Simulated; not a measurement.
# CH5FMoN2O: a spread of methods and bases, part 2 of 2

Gaussian basis; the settings change from run to run. The steps go on from the part before.

## Step 7: wB97/def2-SVP

This run has the search for lower states set to off.

File in.yaml:

```yaml
crystal:
  periodic: [false, false, false]
  atoms:
    - {symbol: C, position_ang: [0.600597, -1.873615, 0.214735]}
    - {symbol: O, position_ang: [0.977593, -0.528355, 0.081770]}
    - {symbol: Mo, position_ang: [0.081906, 1.098126, 0.191955]}
    - {symbol: N, position_ang: [0.236201, 1.913582, -1.314105]}
    - {symbol: N, position_ang: [-1.581763, 0.756666, 0.493370]}
    - {symbol: F, position_ang: [0.739695, 2.187101, 1.558947]}
    - {symbol: H, position_ang: [0.558870, -2.344292, -0.772132]}
    - {symbol: H, position_ang: [1.351953, -2.390464, 0.817897]}
    - {symbol: H, position_ang: [-0.375437, -1.968315, 0.700480]}
    - {symbol: H, position_ang: [-0.036515, 2.336192, -2.189122]}
    - {symbol: H, position_ang: [-2.553090, 0.813353, 0.216195]}
basis:
  gaussian: {orbitals: def2-SVP}
hamiltonian: {xc: {name: wB97}}
scf: {lower_state_search: off}
output: {forces: true}
```

Launch:

```bash
> dft run in.yaml --threads 4 --pin off --events-out ev --progress --plain --max-ram 11315MiB
```

The log of the run, shortened:

```text
Functional definition: wB97
  name "wB97"
  cite "Chai & Head-Gordon, J. Chem. Phys. 128, 084106 (2008) doi:10.1063/1.2834918"
  cite "Becke, J. Chem. Phys. 107, 8554 (1997) doi:10.1063/1.475007"
[...]
  # The coefficients of nought are those of the uniform gas.
[...]
      + integral(e_c_pw_opposite_spin*poly(b97_u_opposite, 1, cos1, cos2, cos3, cos4))
[...]
1386 factors; their error is unknown
408 factors; integrals over basis functions are off by at most 1.6e-5 eV
[...]
mean field -10711.57474712 eV, -393.6431113906 hartree, gradient 9.2e-6 eV, S^2 0.000000; 0 other end points of the search recorded, 0 dependent functions left out
[...]
reference -10711.57472823 eV, -393.6431106964 hartree; 28, 28 occupied and 98, 98 virtual orbitals, 1386 factors
Total energy: -10711.57472823 eV, -393.6431106964 hartree
[...]
Atom 2 at     0.081906     1.098126     0.191955 Å, force    -0.573865     0.275618    -0.597168 eV/Å
Atom 3 at     0.236201     1.913582    -1.314105 Å, force    -0.050571    -0.492209     0.989092 eV/Å
Atom 4 at    -1.581763     0.756666     0.493370 Å, force     1.008942     0.152669    -0.076968 eV/Å
Atom 5 at     0.739695     2.187101     1.558947 Å, force     0.032554     0.025050     0.059075 eV/Å
Atom 6 at     0.558870    -2.344292    -0.772132 Å, force    -0.019867    -0.184223    -0.289352 eV/Å
Atom 7 at     1.351953    -2.390464     0.817897 Å, force     0.201810    -0.206861     0.180578 eV/Å
Atom 8 at    -0.375437    -1.968315     0.700480 Å, force    -0.333368    -0.042378     0.164683 eV/Å
Atom 9 at    -0.036515     2.336192    -2.189122 Å, force    -0.072261     0.163950    -0.340608 eV/Å
Atom 10 at    -2.553090     0.813353     0.216195 Å, force    -0.367638     0.006474    -0.072320 eV/Å
Dipole moment:    -0.432074    -0.376711    -0.396628 e Å
Checks for a lower state left out: stability, starts, cluster_reference, orbital_swaps, neighbouring_geometries, increment
```

Wall time 3.2 s (4 threads of Arm Neoverse V1, shared host).

Largest force 1.106 eV/Å, dipole 3.35 D.

## Step 8: PBEsol/def2-TZVP

This run has charge +1, multiplicity 2, restricted open-shell orbitals, a grid of angular degree 47, D3(BJ) dispersion, high accuracy.

in.yaml, as its differences from that of step 7:

```diff
@@ -15,5 +15,7 @@
 basis:
-  gaussian: {orbitals: def2-SVP}
-hamiltonian: {xc: {name: wB97}}
-scf: {lower_state_search: off}
+  gaussian: {orbitals: def2-TZVP, final_grid: {core_spheres: 20, valence_spheres: 16, degree: 47}}
+total_charge: 1
+magnetization: {spin_polarized: false, initial_magnetization: 1}
+hamiltonian: {xc: {name: PBEsol}, dispersion: d3bj}
+accuracy: high
 output: {forces: true}
```

Launched as before.

The log of the run, shortened:

```text
Functional definition: PBEsol
  name "PBEsol"
  cite "Perdew et al., Phys. Rev. Lett. 100, 136406 (2008) doi:10.1103/PhysRevLett.100.136406"
  cite "Perdew, Burke & Ernzerhof, Phys. Rev. Lett. 77, 3865 (1996) doi:10.1103/PhysRevLett.77.3865"
  parent pbesol
[...]
4113 factors; integrals over basis functions are off by at most 1.0e-8 eV
[...]
mean field -10674.17229480 eV, -392.2685966202 hartree, gradient 2.6e-8 eV, S^2 0.750000; 8 other end points of the search recorded, 0 dependent functions left out
[...]
reference -10674.17230162 eV, -392.2685968705 hartree; 28, 27 occupied and 197, 198 virtual orbitals, 4113 factors
Total energy: -10674.28230397 eV, -392.2726393824 hartree
Atom 0 at     0.600597    -1.873615     0.214735 Å, force     0.585351     0.041662     0.412747 eV/Å
Atom 1 at     0.977593    -0.528355     0.081770 Å, force    -0.325565    -0.110757    -0.054333 eV/Å
Atom 2 at     0.081906     1.098126     0.191955 Å, force     1.607849    -0.426341     3.557180 eV/Å
Atom 3 at     0.236201     1.913582    -1.314105 Å, force    -0.431499     0.813461    -1.292731 eV/Å
Atom 4 at    -1.581763     0.756666     0.493370 Å, force     0.139679     0.135749    -0.677484 eV/Å
Atom 5 at     0.739695     2.187101     1.558947 Å, force    -0.391460    -0.578485    -0.743115 eV/Å
Atom 6 at     0.558870    -2.344292    -0.772132 Å, force    -0.119098    -0.120716    -0.532153 eV/Å
Atom 7 at     1.351953    -2.390464     0.817897 Å, force     0.290641    -0.086078     0.118302 eV/Å
Atom 8 at    -0.375437    -1.968315     0.700480 Å, force    -0.500736     0.045836    -0.017052 eV/Å
Atom 9 at    -0.036515     2.336192    -2.189122 Å, force     0.065670     0.293363    -0.982111 eV/Å
Atom 10 at    -2.553090     0.813353     0.216195 Å, force    -0.920833    -0.007694     0.210748 eV/Å
Dipole moment:    -0.477998    -0.669166    -0.686128 e Å
```

It took 29 s on 4 threads of Arm Neoverse V1, shared host; peak memory 1.5 GiB.

Largest force 3.927 eV/Å.

## Step 9: wB97M-V/def2-TZVPP

Set apart from the defaults: a grid of angular degree 11, finite nuclei.

in.yaml, as its differences from that of step 8:

```diff
@@ -15,7 +15,4 @@
 basis:
-  gaussian: {orbitals: def2-TZVP, final_grid: {core_spheres: 20, valence_spheres: 16, degree: 47}}
-total_charge: 1
-magnetization: {spin_polarized: false, initial_magnetization: 1}
-hamiltonian: {xc: {name: PBEsol}, dispersion: d3bj}
-accuracy: high
+  gaussian: {orbitals: def2-TZVPP, final_grid: {core_spheres: 5, valence_spheres: 4, degree: 11}, nuclear_model: gaussian}
+hamiltonian: {xc: {name: wB97M-V}}
 output: {forces: true}
```

Launched as before.

The log of the run, shortened:

```text
Functional definition: wB97M-V
  name "wB97M-V"
  cite "Mardirossian & Head-Gordon, J. Chem. Phys. 144, 214110 (2016) doi:10.1063/1.4952647"
  cite "Becke, J. Chem. Phys. 107, 8554 (1997) doi:10.1063/1.475007"
  cite "Vydrov & Van Voorhis, J. Chem. Phys. 133, 244103 (2010) doi:10.1063/1.3521275"
  # Of w^i u^j: cxij and so on, Table III.
[...]
  gx(w, u) = 1 - cx + cx01*u + cx10*w
  gss(w, u) = css00 + css04*u^4 + css10*w + css20*w^2 + css43*w^4*u^3
  gos(w, u) = cos00 + cos10*w + (cos20 + cos21*u)*w^2 + (cos60 + cos61*u)*w^6
[...]
      + integral(e_c_pw_mod_opposite_spin*gos(b97_w_opposite, b97_u_opposite)) + vv10(b, c)
1418 factors; their error is unknown
327 factors; integrals over basis functions are off by at most 1.2e-5 eV
[...]
Atom 1 at     0.977593    -0.528355     0.081770 Å, force     0.079812     0.245145    -0.113991 eV/Å
Atom 2 at     0.081906     1.098126     0.191955 Å, force    -0.195353     0.137580    -0.133755 eV/Å
Atom 3 at     0.236201     1.913582    -1.314105 Å, force    -0.031757    -0.068137     0.134302 eV/Å
Atom 4 at    -1.581763     0.756666     0.493370 Å, force     0.123807     0.115606    -0.076028 eV/Å
Atom 5 at     0.739695     2.187101     1.558947 Å, force     0.014651    -0.014370     0.052036 eV/Å
Atom 6 at     0.558870    -2.344292    -0.772132 Å, force    -0.002728     0.010289     0.076492 eV/Å
Atom 7 at     1.351953    -2.390464     0.817897 Å, force    -0.078186     0.066703    -0.059264 eV/Å
Atom 8 at    -0.375437    -1.968315     0.700480 Å, force     0.055509    -0.000594    -0.035304 eV/Å
Atom 9 at    -0.036515     2.336192    -2.189122 Å, force     0.009190    -0.057568     0.058344 eV/Å
Atom 10 at    -2.553090     0.813353     0.216195 Å, force     0.062534    -0.049565     0.013669 eV/Å
Dipole moment:    -0.394567    -0.374889    -0.383977 e Å
```

Wall time 11 s (4 threads of Arm Neoverse V1, shared host); peak memory 0.98 GiB.

Largest force 0.396 eV/Å, dipole 3.20 D.

## Step 10: B3LYP/def2-TZVPP

This run has coordinates scaled by 0.92, D3(BJ) dispersion, relativity set to scalar, the search for lower states set to full.

File in.yaml:

```yaml
crystal:
  periodic: [false, false, false]
  atoms:
    - {symbol: C, position_ang: [0.552549, -1.723726, 0.197556]}
    - {symbol: O, position_ang: [0.899385, -0.486086, 0.075228]}
    - {symbol: Mo, position_ang: [0.075354, 1.010276, 0.176599]}
    - {symbol: N, position_ang: [0.217305, 1.760496, -1.208976]}
    - {symbol: N, position_ang: [-1.455222, 0.696133, 0.453900]}
    - {symbol: F, position_ang: [0.680520, 2.012133, 1.434231]}
    - {symbol: H, position_ang: [0.514160, -2.156748, -0.710362]}
    - {symbol: H, position_ang: [1.243797, -2.199227, 0.752465]}
    - {symbol: H, position_ang: [-0.345402, -1.810850, 0.644442]}
    - {symbol: H, position_ang: [-0.033594, 2.149297, -2.013992]}
    - {symbol: H, position_ang: [-2.348843, 0.748285, 0.198900]}
basis:
  gaussian: {orbitals: def2-TZVPP}
hamiltonian: {xc: {name: B3LYP}, dispersion: d3bj, pseudopotentials: {relativity: scalar}}
scf: {lower_state_search: full}
output: {forces: true}
```

The command is unchanged.

The log of the run, shortened:

```text
Functional definition: B3LYP
  name "B3LYP"
  cite "Stephens, Devlin, Chabalowski & Frisch, J. Phys. Chem. 98, 11623 (1994) doi:10.1021/j100096a001"
  cite "Becke, Phys. Rev. A 38, 3098 (1988) doi:10.1103/PhysRevA.38.3098"
  cite "Lee, Yang & Parr, Phys. Rev. B 37, 785 (1988) doi:10.1103/PhysRevB.37.785"
  cite "Vosko, Wilk & Nusair, Can. J. Phys. 58, 1200 (1980) doi:10.1139/p80-159"
[...]
1454 factors; their error is unknown
[...]
mean field -10727.87886351 eV, -394.2422766167 hartree, gradient 4.7e-5 eV, S^2 0.000000; 3 other end points of the search recorded, 0 dependent functions left out
[...]
reference -10727.87919797 eV, -394.2422889076 hartree; 28, 28 occupied and 253, 253 virtual orbitals, 1454 factors
Total energy: -10728.38434830 eV, -394.2608528400 hartree
Relativity: scalar
Atom 0 at     0.552549    -1.723726     0.197556 Å, force    -0.119929    -1.976946     0.114120 eV/Å
Atom 1 at     0.899385    -0.486086     0.075228 Å, force     4.766097    -0.670407    -0.929851 eV/Å
Atom 2 at     0.075354     1.010276     0.176599 Å, force     4.427814    -0.317273     3.800110 eV/Å
Atom 3 at     0.217305     1.760496    -1.208976 Å, force     1.847507     3.584742    -6.313319 eV/Å
Atom 4 at    -1.455222     0.696133     0.453900 Å, force    -6.741303    -2.362748     2.772773 eV/Å
Atom 5 at     0.680520     2.012133     1.434231 Å, force     2.564659     4.223839     5.306452 eV/Å
Atom 6 at     0.514160    -2.156748    -0.710362 Å, force    -0.223339    -1.925542    -3.288727 eV/Å
Atom 7 at     1.243797    -2.199227     0.752465 Å, force     2.432108    -2.130761     2.059226 eV/Å
Atom 8 at    -0.345402    -1.810850     0.644442 Å, force    -3.330516    -0.590726     1.654925 eV/Å
Atom 9 at    -0.033594     2.149297    -2.013992 Å, force    -1.085956     2.016726    -4.122352 eV/Å
Atom 10 at    -2.348843     0.748285     0.198900 Å, force    -4.537142     0.149096    -1.053356 eV/Å
Dipole moment:    -0.270236    -0.330367    -0.275184 e Å
```

Wall time 16 s (4 threads of Arm Neoverse V1, shared host); peak memory 1 GiB.

Largest force 7.663 eV/Å, dipole 2.44 D.

## Step 11: All runs side by side

```
             level  charge  multiplicity  geometry  functions  energy (eV)   time
    wB97M-V/STO-3G       0             1   relaxed         57  -117313.758  4.5 s
rPW86-PBE/def2-SVP       0             1   relaxed        126   -10734.962  4.3 s
   RPBE/cc-pVTZ-DK       0             1    shaken        297  -119032.714   46 s
       RPBE/STO-3G       0             1   relaxed         57  -115896.390  1.2 s
    RPA/cc-pVTZ-DK       0             1   relaxed        297  -118975.709   16 s
     wB97/def2-SVP       0             1   relaxed        126   -10711.575  3.2 s
  PBEsol/def2-TZVP       1             2   relaxed        225   -10674.282   29 s
wB97M-V/def2-TZVPP       0             1   relaxed        281   -10719.582   11 s
  B3LYP/def2-TZVPP       0             1    scaled        281   -10728.384   16 s
```

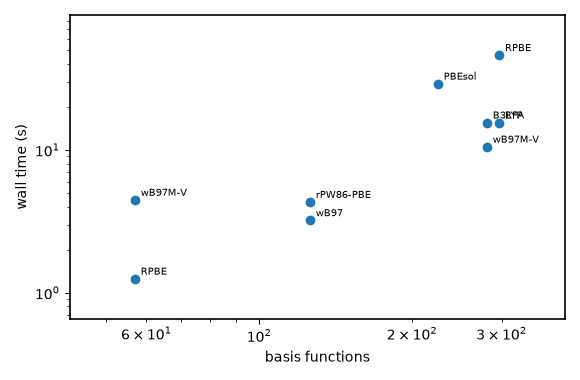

Wall time against the number of basis functions (shared host).

## Step 12: Outcome

What follows sums up all 2 parts.

| quantity | value |
| --- | --- |
| runs | 9 |
| quickest | RPBE/STO-3G, 1.2 s |
| slowest | RPBE/cc-pVTZ-DK, 46 s |
| spread of total energies, same state and geometry | 108264.1 eV |
| dipole, same state and geometry | 1.34 to 3.35 D |

**Reading.** RPBE/cc-pVTZ-DK took 37 times as long as RPBE/STO-3G. The jobs differ in tasks and options as well as level. The totals spread over 108264 eV; they can't be compared across methods or bases. Some of these runs are scalar-relativistic and others not, which shifts the totals of all-electron atoms past neon by several eV an atom and more; core potentials, where a basis has them, take the core out of the total altogether. At the PBE0-D4/def2-TZVP geometry and in the same state, the sound runs without point charges leave forces up to 3.24 eV/Å (RPBE/STO-3G), against 7.7 eV/Å where the atoms were moved. At that geometry and state the dipole changes by 149 % between the lowest and highest value.
